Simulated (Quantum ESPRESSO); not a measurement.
# How the atoms sit in La₃In

La₃In, cubic, space group Pm3̄m (No. 221); a = 4.862 Å. The picture shows the structure after relaxing cell and atoms with PBEsol with D3(BJ) dispersion in Quantum ESPRESSO.

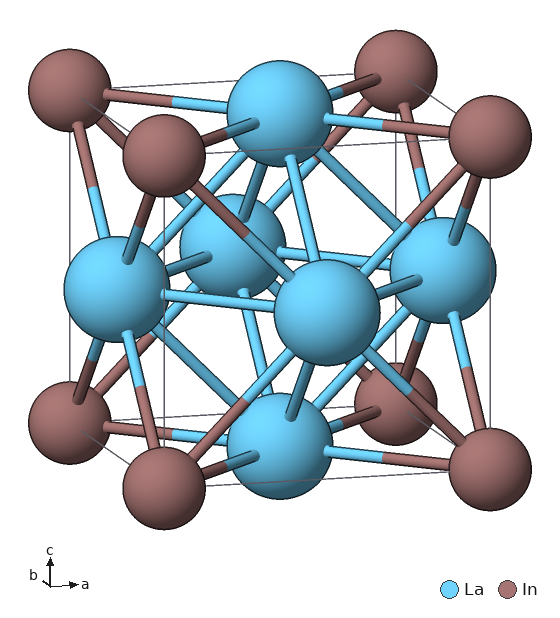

Thin lines mark the conventional cell.

Each La has eight La neighbours, 3.44 Å away. Around each In lie twelve La, at the corners of a regular cuboctahedron, 3.44 Å away.

The conventional cell holds 1 formula unit in 115.0 Å³, which makes a density of 7.68 g/cm³. The relaxed cell's volume is 12.6 % smaller than the measured one.

Cost of the run (Quantum ESPRESSO's pw.x, cell relaxation, PBEsol-D3(BJ), La3In, 4 atoms, k-mesh 7×7×7, cutoff 544.2 eV): 2.1 min of wall time on 4 MPI ranks of Arm Neoverse V1, shared host.

[This study's Quantum ESPRESSO runs used version 7.5.]
